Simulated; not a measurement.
# BH₃Br (doublet): PBE, r2SCAN, PBE0 over a scan of the distance B1–H4 along a hydrogen transfer, cc-pVDZ

How well do these functionals follow the top wave-function level for BH₃Br (doublet) over a scan of the distance B1–H4 along a hydrogen transfer?

Computed with an electronic-structure code, Gaussian basis. Level: cc-pVDZ, all electrons in the functionals.

Plan: PBE, r2SCAN, PBE0, at 1.110 Å; 1.194 Å; 1.245 Å; 1.296 Å; 1.348 Å; 1.399 Å; 1.451 Å; 1.502 Å; 1.554 Å.

16 further runs of the same task are left out: 9 for a known fault of the program, 1 for a mislabelled method, 6 that didn't finish.

## (1) What is computed

The geometry derives from fragments relaxed apart (PBE0/def2-TZVP) and kept rigid, so it is no stationary point. A hydrogen atom is moved between rigid fragments. No spin-orbit coupling is included. The filled d shell of Br may be among the frozen orbitals whatever the setting's name suggests; the logs give the count.

5 atoms, charge 0, spin multiplicity 2.

Atoms are counted from 1 here; the program's logs count them from 0.

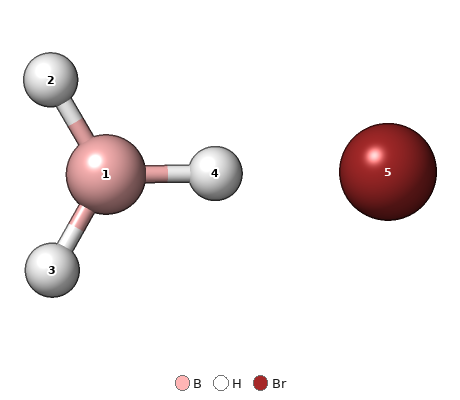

The geometry (boron pink, hydrogen white, bromine red); atoms are numbered from 1 in the order of the file.

No dispersion term is added.

The geometry shown and the zero of energy belong to the point 1.194 Å. The yardstick, UCCSDT(Q), and other wave-function levels (R restricted, U unrestricted, valence and pair active spaces) come from earlier runs.

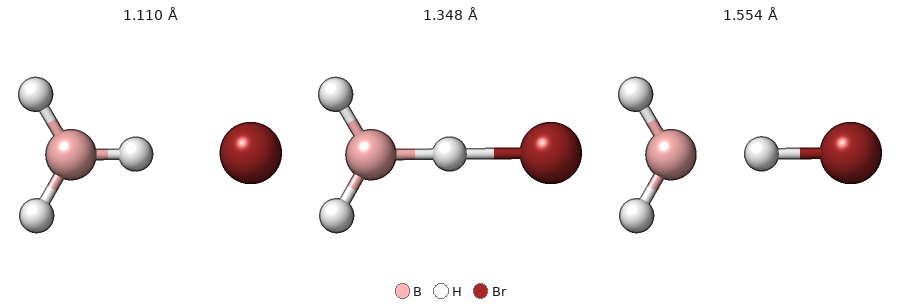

Three points of the scan; sticks are drawn by distance.

## (2) PBE, 1.110 Å

File in.yaml:

```yaml
crystal:
  periodic: [false, false, false]
  atoms:
    - {symbol: B, position_ang: [-2.627938, 0.000000, 0.000000]}
    - {symbol: H, position_ang: [-3.224671, 1.033571, 0.000000]}
    - {symbol: H, position_ang: [-3.224671, -1.033571, 0.000000]}
    - {symbol: H, position_ang: [-1.517938, 0.000000, 0.000000]}
    - {symbol: Br, position_ang: [0.456062, 0.000000, 0.000000]}
basis:
  gaussian: {orbitals: cc-pVDZ}
magnetization: {spin_polarized: true, initial_magnetization: 1}
hamiltonian: {xc: {name: PBE}}
output: {orbitals: {seedname: orbitals}}
```

Run with:

```
> dft run in.yaml --threads 1 --pin off --events-out ev --progress --plain --max-ram 2393MiB
```

What it wrote (excerpt; [...] marks lines left out):

```text
Functional definition: PBE
  name "PBE"
  cite "Perdew, Burke & Ernzerhof, Phys. Rev. Lett. 77, 3865 (1996) doi:10.1103/PhysRevLett.77.3865"
  parent pbe
[...]
688 factors; their error is unknown
[...]
mean field -70755.92768181 eV, -2600.2323822161 hartree, gradient 3.0e-5 eV, S^2 0.751205; 8 other end points of the search recorded, 0 dependent functions left out
reference -70755.92770930 eV, -2600.2323832266 hartree; 22, 21 occupied and 34, 35 virtual orbitals, 688 factors
Total energy: -70755.92770930 eV, -2600.2323832266 hartree
```

It took 5.5 s on 1 thread of Arm Neoverse V2, shared host.

From the report: ⟨S²⟩ of the determinant 0.751 (pure doublet: 0.75).

## (3) PBE, 1.194 Å

File in.yaml:

```yaml
crystal:
  periodic: [false, false, false]
  atoms:
    - {symbol: B, position_ang: [-2.628835, 0.000000, 0.000000]}
    - {symbol: H, position_ang: [-3.225569, 1.033571, 0.000000]}
    - {symbol: H, position_ang: [-3.225569, -1.033571, 0.000000]}
    - {symbol: H, position_ang: [-1.435370, 0.000000, 0.000000]}
    - {symbol: Br, position_ang: [0.455165, 0.000000, 0.000000]}
basis:
  gaussian: {orbitals: cc-pVDZ}
magnetization: {spin_polarized: true, initial_magnetization: 1}
hamiltonian: {xc: {name: PBE}}
output: {orbitals: {seedname: orbitals}}
```

Launched as before.

What it wrote (excerpt; [...] marks lines left out):

```text
Functional definition: PBE
  name "PBE"
  cite "Perdew, Burke & Ernzerhof, Phys. Rev. Lett. 77, 3865 (1996) doi:10.1103/PhysRevLett.77.3865"
  parent pbe
[...]
688 factors; their error is unknown
[...]
mean field -70756.12659791 eV, -2600.2396922482 hartree, gradient 3.6e-5 eV, S^2 0.751376; 6 other end points of the search recorded, 0 dependent functions left out
reference -70756.12662533 eV, -2600.2396932557 hartree; 22, 21 occupied and 34, 35 virtual orbitals, 688 factors
Total energy: -70756.12662533 eV, -2600.2396932557 hartree
```

It took 5.5 s on 1 thread of Arm Neoverse V2, shared host.

From the report: ⟨S²⟩ of the determinant 0.751 (pure doublet: 0.75).

## (4) PBE, 1.245 Å

File in.yaml:

```yaml
crystal:
  periodic: [false, false, false]
  atoms:
    - {symbol: B, position_ang: [-2.629390, 0.000000, 0.000000]}
    - {symbol: H, position_ang: [-3.226123, 1.033571, 0.000000]}
    - {symbol: H, position_ang: [-3.226123, -1.033571, 0.000000]}
    - {symbol: H, position_ang: [-1.384390, 0.000000, 0.000000]}
    - {symbol: Br, position_ang: [0.454610, 0.000000, 0.000000]}
basis:
  gaussian: {orbitals: cc-pVDZ}
magnetization: {spin_polarized: true, initial_magnetization: 1}
hamiltonian: {xc: {name: PBE}}
output: {orbitals: {seedname: orbitals}}
```

Same command.

What it wrote (excerpt; [...] marks lines left out):

```text
Functional definition: PBE
  name "PBE"
  cite "Perdew, Burke & Ernzerhof, Phys. Rev. Lett. 77, 3865 (1996) doi:10.1103/PhysRevLett.77.3865"
  parent pbe
[...]
688 factors; their error is unknown
[...]
mean field -70756.16629446 eV, -2600.2411510692 hartree, gradient 4.0e-5 eV, S^2 0.751536; 6 other end points of the search recorded, 0 dependent functions left out
reference -70756.16632185 eV, -2600.2411520758 hartree; 22, 21 occupied and 34, 35 virtual orbitals, 688 factors
Total energy: -70756.16632185 eV, -2600.2411520758 hartree
```

It took 4.6 s on 1 thread of Arm Neoverse V2, shared host.

From the report: ⟨S²⟩ of the determinant 0.752 (pure doublet: 0.75).

From 1.194 Å: -3.8 kJ/mol.

## (5) PBE, 1.296 Å

File in.yaml:

```yaml
crystal:
  periodic: [false, false, false]
  atoms:
    - {symbol: B, position_ang: [-2.629938, 0.000000, 0.000000]}
    - {symbol: H, position_ang: [-3.226671, 1.033571, 0.000000]}
    - {symbol: H, position_ang: [-3.226671, -1.033571, 0.000000]}
    - {symbol: H, position_ang: [-1.333938, 0.000000, 0.000000]}
    - {symbol: Br, position_ang: [0.454062, 0.000000, 0.000000]}
basis:
  gaussian: {orbitals: cc-pVDZ}
magnetization: {spin_polarized: true, initial_magnetization: 1}
hamiltonian: {xc: {name: PBE}}
output: {orbitals: {seedname: orbitals}}
```

Same command.

What it wrote (excerpt; [...] marks lines left out):

```text
Functional definition: PBE
  name "PBE"
  cite "Perdew, Burke & Ernzerhof, Phys. Rev. Lett. 77, 3865 (1996) doi:10.1103/PhysRevLett.77.3865"
  parent pbe
[...]
688 factors; their error is unknown
[...]
mean field -70756.16308089 eV, -2600.2410329728 hartree, gradient 4.4e-5 eV, S^2 0.751736; 3 other end points of the search recorded, 0 dependent functions left out
reference -70756.16310828 eV, -2600.2410339794 hartree; 22, 21 occupied and 34, 35 virtual orbitals, 688 factors
Total energy: -70756.16310828 eV, -2600.2410339794 hartree
```

It took 2.8 s on 1 thread of Arm Neoverse V2, shared host.

From the report: ⟨S²⟩ of the determinant 0.752 (pure doublet: 0.75).

From 1.194 Å: -3.5 kJ/mol.

## (6) PBE, 1.348 Å

File in.yaml:

```yaml
crystal:
  periodic: [false, false, false]
  atoms:
    - {symbol: B, position_ang: [-2.630497, 0.000000, 0.000000]}
    - {symbol: H, position_ang: [-3.227230, 1.033571, 0.000000]}
    - {symbol: H, position_ang: [-3.227230, -1.033571, 0.000000]}
    - {symbol: H, position_ang: [-1.282497, 0.000000, 0.000000]}
    - {symbol: Br, position_ang: [0.453503, 0.000000, 0.000000]}
basis:
  gaussian: {orbitals: cc-pVDZ}
magnetization: {spin_polarized: true, initial_magnetization: 1}
hamiltonian: {xc: {name: PBE}}
output: {orbitals: {seedname: orbitals}}
```

Same command.

What it wrote (excerpt; [...] marks lines left out):

```text
Functional definition: PBE
  name "PBE"
  cite "Perdew, Burke & Ernzerhof, Phys. Rev. Lett. 77, 3865 (1996) doi:10.1103/PhysRevLett.77.3865"
  parent pbe
[...]
688 factors; their error is unknown
[...]
mean field -70756.12935758 eV, -2600.2397936638 hartree, gradient 4.8e-5 eV, S^2 0.751975; 3 other end points of the search recorded, 0 dependent functions left out
reference -70756.12938500 eV, -2600.2397946716 hartree; 22, 21 occupied and 34, 35 virtual orbitals, 688 factors
Total energy: -70756.12938500 eV, -2600.2397946716 hartree
```

Wall time 2.9 s (1 thread of Arm Neoverse V2, shared host).

From the report: ⟨S²⟩ of the determinant 0.752 (pure doublet: 0.75).

From 1.194 Å: -0.3 kJ/mol.

## (7) PBE, 1.399 Å

File in.yaml:

```yaml
crystal:
  periodic: [false, false, false]
  atoms:
    - {symbol: B, position_ang: [-2.631046, 0.000000, 0.000000]}
    - {symbol: H, position_ang: [-3.227779, 1.033571, 0.000000]}
    - {symbol: H, position_ang: [-3.227779, -1.033571, 0.000000]}
    - {symbol: H, position_ang: [-1.232046, 0.000000, 0.000000]}
    - {symbol: Br, position_ang: [0.452954, 0.000000, 0.000000]}
basis:
  gaussian: {orbitals: cc-pVDZ}
magnetization: {spin_polarized: true, initial_magnetization: 1}
hamiltonian: {xc: {name: PBE}}
output: {orbitals: {seedname: orbitals}}
```

The command is unchanged.

What it wrote (excerpt; [...] marks lines left out):

```text
Functional definition: PBE
  name "PBE"
  cite "Perdew, Burke & Ernzerhof, Phys. Rev. Lett. 77, 3865 (1996) doi:10.1103/PhysRevLett.77.3865"
  parent pbe
[...]
688 factors; their error is unknown
[...]
mean field -70756.07620616 eV, -2600.2378403853 hartree, gradient 6.4e-5 eV, S^2 0.752223; 6 other end points of the search recorded, 0 dependent functions left out
reference -70756.07623365 eV, -2600.2378413955 hartree; 22, 21 occupied and 34, 35 virtual orbitals, 688 factors
Total energy: -70756.07623365 eV, -2600.2378413955 hartree
```

Run time: 3.7 s. Hardware: 1 thread of Arm Neoverse V2, shared host.

From the report: ⟨S²⟩ of the determinant 0.752 (pure doublet: 0.75).

From 1.194 Å: +4.9 kJ/mol.

## (8) PBE, 1.451 Å

File in.yaml:

```yaml
crystal:
  periodic: [false, false, false]
  atoms:
    - {symbol: B, position_ang: [-2.631605, 0.000000, 0.000000]}
    - {symbol: H, position_ang: [-3.228338, 1.033571, 0.000000]}
    - {symbol: H, position_ang: [-3.228338, -1.033571, 0.000000]}
    - {symbol: H, position_ang: [-1.180605, 0.000000, 0.000000]}
    - {symbol: Br, position_ang: [0.452395, 0.000000, 0.000000]}
basis:
  gaussian: {orbitals: cc-pVDZ}
magnetization: {spin_polarized: true, initial_magnetization: 1}
hamiltonian: {xc: {name: PBE}}
output: {orbitals: {seedname: orbitals}}
```

Same command.

What it wrote (excerpt; [...] marks lines left out):

```text
Functional definition: PBE
  name "PBE"
  cite "Perdew, Burke & Ernzerhof, Phys. Rev. Lett. 77, 3865 (1996) doi:10.1103/PhysRevLett.77.3865"
  parent pbe
[...]
688 factors; their error is unknown
[...]
mean field -70756.00835243 eV, -2600.2353468068 hartree, gradient 2.0e-5 eV, S^2 0.752451; 9 other end points of the search recorded, 0 dependent functions left out
reference -70756.00838002 eV, -2600.2353478207 hartree; 22, 21 occupied and 34, 35 virtual orbitals, 688 factors
Total energy: -70756.00838002 eV, -2600.2353478207 hartree
```

Run time: 6 s. Hardware: 1 thread of Arm Neoverse V2, shared host.

From the report: ⟨S²⟩ of the determinant 0.752 (pure doublet: 0.75).

From 1.194 Å: +11.4 kJ/mol.

## (9) PBE, 1.502 Å

File in.yaml:

```yaml
crystal:
  periodic: [false, false, false]
  atoms:
    - {symbol: B, position_ang: [-2.632153, 0.000000, 0.000000]}
    - {symbol: H, position_ang: [-3.228886, 1.033571, 0.000000]}
    - {symbol: H, position_ang: [-3.228886, -1.033571, 0.000000]}
    - {symbol: H, position_ang: [-1.130153, 0.000000, 0.000000]}
    - {symbol: Br, position_ang: [0.451847, 0.000000, 0.000000]}
basis:
  gaussian: {orbitals: cc-pVDZ}
magnetization: {spin_polarized: true, initial_magnetization: 1}
hamiltonian: {xc: {name: PBE}}
output: {orbitals: {seedname: orbitals}}
```

The command is unchanged.

What it wrote (excerpt; [...] marks lines left out):

```text
Functional definition: PBE
  name "PBE"
  cite "Perdew, Burke & Ernzerhof, Phys. Rev. Lett. 77, 3865 (1996) doi:10.1103/PhysRevLett.77.3865"
  parent pbe
[...]
688 factors; their error is unknown
[...]
mean field -70755.93152071 eV, -2600.2325232932 hartree, gradient 1.9e-5 eV, S^2 0.752613; 9 other end points of the search recorded, 0 dependent functions left out
reference -70755.93154842 eV, -2600.2325243116 hartree; 22, 21 occupied and 34, 35 virtual orbitals, 688 factors
Total energy: -70755.93154842 eV, -2600.2325243116 hartree
```

Run time: 6.5 s. Hardware: 1 thread of Arm Neoverse V2, shared host.

From the report: ⟨S²⟩ of the determinant 0.753 (pure doublet: 0.75).

From 1.194 Å: +18.8 kJ/mol.

## (10) PBE, 1.554 Å

File in.yaml:

```yaml
crystal:
  periodic: [false, false, false]
  atoms:
    - {symbol: B, position_ang: [-2.632712, 0.000000, 0.000000]}
    - {symbol: H, position_ang: [-3.229445, 1.033571, 0.000000]}
    - {symbol: H, position_ang: [-3.229445, -1.033571, 0.000000]}
    - {symbol: H, position_ang: [-1.078712, 0.000000, 0.000000]}
    - {symbol: Br, position_ang: [0.451288, 0.000000, 0.000000]}
basis:
  gaussian: {orbitals: cc-pVDZ}
magnetization: {spin_polarized: true, initial_magnetization: 1}
hamiltonian: {xc: {name: PBE}}
output: {orbitals: {seedname: orbitals}}
```

Same command.

What it wrote (excerpt; [...] marks lines left out):

```text
Functional definition: PBE
  name "PBE"
  cite "Perdew, Burke & Ernzerhof, Phys. Rev. Lett. 77, 3865 (1996) doi:10.1103/PhysRevLett.77.3865"
  parent pbe
[...]
688 factors; their error is unknown
[...]
mean field -70755.84174859 eV, -2600.2292242284 hartree, gradient 1.5e-5 eV, S^2 0.752684; 3 other end points of the search recorded, 0 dependent functions left out
reference -70755.84177644 eV, -2600.2292252522 hartree; 22, 21 occupied and 34, 35 virtual orbitals, 688 factors
Total energy: -70755.84177644 eV, -2600.2292252522 hartree
```

Wall time 2.5 s (1 thread of Arm Neoverse V2, shared host).

From the report: ⟨S²⟩ of the determinant 0.753 (pure doublet: 0.75).

From 1.194 Å: +27.5 kJ/mol.

## (11) r2SCAN, 1.110 Å

File in.yaml:

```yaml
crystal:
  periodic: [false, false, false]
  atoms:
    - {symbol: B, position_ang: [-2.627938, 0.000000, 0.000000]}
    - {symbol: H, position_ang: [-3.224671, 1.033571, 0.000000]}
    - {symbol: H, position_ang: [-3.224671, -1.033571, 0.000000]}
    - {symbol: H, position_ang: [-1.517938, 0.000000, 0.000000]}
    - {symbol: Br, position_ang: [0.456062, 0.000000, 0.000000]}
basis:
  gaussian: {orbitals: cc-pVDZ}
magnetization: {spin_polarized: true, initial_magnetization: 1}
hamiltonian: {xc: {name: r2SCAN}}
output: {forces: true}
```

Launched as before.

What it wrote:

```text
Functional definition: r2SCAN
  name "r2SCAN"
  cite "Furness, Kaplan, Ning, Perdew & Sun, J. Phys. Chem. Lett. 11, 8208 (2020) doi:10.1021/acs.jpclett.0c02405"
  cite "Furness, Kaplan, Ning, Perdew & Sun, J. Phys. Chem. Lett. 11, 9248 (2020) doi:10.1021/acs.jpclett.0c03077"
  parent r2scan
  parameter k0 = 0.174
  parameter k1 = 0.065
  parameter a1 = 4.9479
  exchange = r2scan_x(k0 = k0, k1 = k1, a1 = a1)
  correlation = r2scan_c
688 factors; their error is unknown
mean field evaluation 1: about -70765.9982 eV, gradient 1.0e1 eV
mean field evaluation 2: about -70765.6002 eV, gradient 1.2e1 eV
mean field evaluation 4: about -70766.9940 eV, gradient 4.4e-1 eV
mean field evaluation 8: about -70766.9682 eV, gradient 1.1e-2 eV
mean field evaluation 16: about -70765.6445 eV, gradient 5.7e0 eV
mean field evaluation 32: about -70766.4982 eV, gradient 1.4e0 eV
mean field -70766.96818056 eV, -2600.6381130618 hartree, gradient 3.5e-5 eV, S^2 0.753130; 7 other end points of the search recorded, 0 dependent functions left out
the calculation of the forces begins
reference -70766.96818932 eV, -2600.6381133837 hartree; 22, 21 occupied and 34, 35 virtual orbitals, 688 factors
Total energy: -70766.96818932 eV, -2600.6381133837 hartree
Atom 0 at    -2.627938     0.000000     0.000000 Å, force    -3.862105     0.000000    -0.000000 eV/Å
Atom 1 at    -3.224671     1.033571     0.000000 Å, force     0.060606     0.285255     0.000000 eV/Å
Atom 2 at    -3.224671    -1.033571     0.000000 Å, force     0.060606    -0.285255     0.000000 eV/Å
Atom 3 at    -1.517938     0.000000     0.000000 Å, force     3.418178     0.000000     0.000000 eV/Å
Atom 4 at     0.456062     0.000000     0.000000 Å, force     0.322715    -0.000000     0.000000 eV/Å
Dipole moment:    -0.347464     0.000000     0.000000 e Å
```

Run time: 15 s. Hardware: 1 thread of Arm Neoverse V2, shared host.

From the report: ⟨S²⟩ of the determinant 0.753 (pure doublet: 0.75).

## (12) r2SCAN, 1.194 Å

File in.yaml:

```yaml
crystal:
  periodic: [false, false, false]
  atoms:
    - {symbol: B, position_ang: [-2.628835, 0.000000, 0.000000]}
    - {symbol: H, position_ang: [-3.225569, 1.033571, 0.000000]}
    - {symbol: H, position_ang: [-3.225569, -1.033571, 0.000000]}
    - {symbol: H, position_ang: [-1.435370, 0.000000, 0.000000]}
    - {symbol: Br, position_ang: [0.455165, 0.000000, 0.000000]}
basis:
  gaussian: {orbitals: cc-pVDZ}
magnetization: {spin_polarized: true, initial_magnetization: 1}
hamiltonian: {xc: {name: r2SCAN}}
```

Launched as before.

What it wrote (excerpt; [...] marks lines left out):

```text
Functional definition: r2SCAN
  name "r2SCAN"
  cite "Furness, Kaplan, Ning, Perdew & Sun, J. Phys. Chem. Lett. 11, 8208 (2020) doi:10.1021/acs.jpclett.0c02405"
  cite "Furness, Kaplan, Ning, Perdew & Sun, J. Phys. Chem. Lett. 11, 9248 (2020) doi:10.1021/acs.jpclett.0c03077"
  parent r2scan
[...]
688 factors; their error is unknown
[...]
mean field -70767.14792831 eV, -2600.6447186698 hartree, gradient 4.4e-5 eV, S^2 0.753644; 6 other end points of the search recorded, 0 dependent functions left out
reference -70767.14793708 eV, -2600.6447189918 hartree; 22, 21 occupied and 34, 35 virtual orbitals, 688 factors
Total energy: -70767.14793708 eV, -2600.6447189918 hartree
```

Run time: 15 s. Hardware: 1 thread of Arm Neoverse V2, shared host.

From the report: ⟨S²⟩ of the determinant 0.754 (pure doublet: 0.75).

## (13) r2SCAN, 1.245 Å

File in.yaml:

```yaml
crystal:
  periodic: [false, false, false]
  atoms:
    - {symbol: B, position_ang: [-2.629390, 0.000000, 0.000000]}
    - {symbol: H, position_ang: [-3.226123, 1.033571, 0.000000]}
    - {symbol: H, position_ang: [-3.226123, -1.033571, 0.000000]}
    - {symbol: H, position_ang: [-1.384390, 0.000000, 0.000000]}
    - {symbol: Br, position_ang: [0.454610, 0.000000, 0.000000]}
basis:
  gaussian: {orbitals: cc-pVDZ}
magnetization: {spin_polarized: true, initial_magnetization: 1}
hamiltonian: {xc: {name: r2SCAN}}
output: {forces: true}
```

Same command.

What it wrote:

```text
Functional definition: r2SCAN
  name "r2SCAN"
  cite "Furness, Kaplan, Ning, Perdew & Sun, J. Phys. Chem. Lett. 11, 8208 (2020) doi:10.1021/acs.jpclett.0c02405"
  cite "Furness, Kaplan, Ning, Perdew & Sun, J. Phys. Chem. Lett. 11, 9248 (2020) doi:10.1021/acs.jpclett.0c03077"
  parent r2scan
  parameter k0 = 0.174
  parameter k1 = 0.065
  parameter a1 = 4.9479
  exchange = r2scan_x(k0 = k0, k1 = k1, a1 = a1)
  correlation = r2scan_c
688 factors; their error is unknown
mean field evaluation 1: about -70766.4504 eV, gradient 8.9e0 eV
mean field evaluation 2: about -70766.3494 eV, gradient 9.8e0 eV
mean field evaluation 4: about -70767.2034 eV, gradient 4.1e-1 eV
mean field evaluation 8: about -70767.1772 eV, gradient 1.3e-2 eV
mean field evaluation 16: about -70765.3350 eV, gradient 7.0e0 eV
mean field -70767.17718079 eV, -2600.6457936787 hartree, gradient 4.6e-5 eV, S^2 0.754045; 3 other end points of the search recorded, 0 dependent functions left out
the calculation of the forces begins
reference -70767.17718956 eV, -2600.6457940009 hartree; 22, 21 occupied and 34, 35 virtual orbitals, 688 factors
Total energy: -70767.17718956 eV, -2600.6457940009 hartree
Atom 0 at    -2.629390     0.000000     0.000000 Å, force    -0.840418     0.000000     0.000000 eV/Å
Atom 1 at    -3.226123     1.033571     0.000000 Å, force     0.161287     0.338562    -0.000000 eV/Å
Atom 2 at    -3.226123    -1.033571     0.000000 Å, force     0.161287    -0.338562    -0.000000 eV/Å
Atom 3 at    -1.384390     0.000000     0.000000 Å, force     0.115815    -0.000000     0.000000 eV/Å
Atom 4 at     0.454610     0.000000     0.000000 Å, force     0.402028     0.000000    -0.000000 eV/Å
Dipole moment:    -0.457326     0.000000    -0.000000 e Å
```

It took 8.5 s on 1 thread of Arm Neoverse V2, shared host.

From the report: ⟨S²⟩ of the determinant 0.754 (pure doublet: 0.75).

From 1.194 Å: -2.8 kJ/mol.

## (14) r2SCAN, 1.296 Å

File in.yaml:

```yaml
crystal:
  periodic: [false, false, false]
  atoms:
    - {symbol: B, position_ang: [-2.629938, 0.000000, 0.000000]}
    - {symbol: H, position_ang: [-3.226671, 1.033571, 0.000000]}
    - {symbol: H, position_ang: [-3.226671, -1.033571, 0.000000]}
    - {symbol: H, position_ang: [-1.333938, 0.000000, 0.000000]}
    - {symbol: Br, position_ang: [0.454062, 0.000000, 0.000000]}
basis:
  gaussian: {orbitals: cc-pVDZ}
magnetization: {spin_polarized: true, initial_magnetization: 1}
hamiltonian: {xc: {name: r2SCAN}}
```

Launched as before.

What it wrote (excerpt; [...] marks lines left out):

```text
Functional definition: r2SCAN
  name "r2SCAN"
  cite "Furness, Kaplan, Ning, Perdew & Sun, J. Phys. Chem. Lett. 11, 8208 (2020) doi:10.1021/acs.jpclett.0c02405"
  cite "Furness, Kaplan, Ning, Perdew & Sun, J. Phys. Chem. Lett. 11, 9248 (2020) doi:10.1021/acs.jpclett.0c03077"
  parent r2scan
[...]
688 factors; their error is unknown
[...]
mean field -70767.16522774 eV, -2600.6453544122 hartree, gradient 4.4e-5 eV, S^2 0.754484; 0 other end points of the search recorded, 0 dependent functions left out
reference -70767.16523652 eV, -2600.6453547347 hartree; 22, 21 occupied and 34, 35 virtual orbitals, 688 factors
Total energy: -70767.16523652 eV, -2600.6453547347 hartree
```

It took 3.3 s on 1 thread of Arm Neoverse V2, shared host.

From the report: ⟨S²⟩ of the determinant 0.754 (pure doublet: 0.75).

From 1.194 Å: -1.7 kJ/mol.

(Continued in part 2 of 3.)
